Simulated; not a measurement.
# InCl with displaced atoms: what is left of the bands

InCl (space group Cmc2₁) with its atoms displaced at random by 0.13 Å (root mean square). The left panel holds the bands of the unchanged small cell, the right one the changed cell's states, each weighed by how much of the small cell's wave vector k it holds. For this picture levels are drawn 200 meV wide (full width at half height); bright means much weight. Lines join levels by number, so crossings can look like narrow gaps. Calculated with the r²SCAN functional (a plane-wave cutoff of 500 eV and 4 × 4 × 4 k-points). Zero is the highest filled state on the path of each.

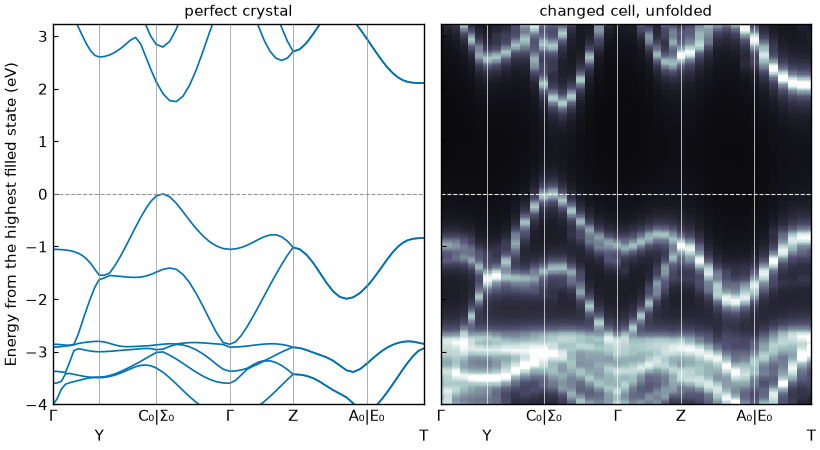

Below the highest filled state on the path, down to −4.0 eV, 12 % of the weight still sits in levels that hold at least 0.8 of a state (levels at one energy counted together); 60 % is spread over levels that hold less than half. So many levels share a small-cell state among them. In a supercell even a slight disorder does that, since it mixes the states that fold onto one energy. The gap on this path stays at 1.73 eV to within 0.03 eV. A real crystal averages over many such arrangements, which smooths the split levels into broad bands. The run says nothing on whether this crystal structure is the stable one. Spin–orbit coupling is left out.

What the underlying runs cost (r2SCAN, InCl, cutoff 500 eV), all on 4 threads of AMD EPYC 7B13 (Zen 3), shared host:

| run | atoms | k-mesh | dense mesh | wall time |
| --- | --- | --- | --- | --- |
| SCF, states at listed k-points and DOS | 16 | 4×4×4 | – | 2.7 min |
| SCF, bands and DOS | 4 | 8×8×6 | 10×10×10 | 36 s |
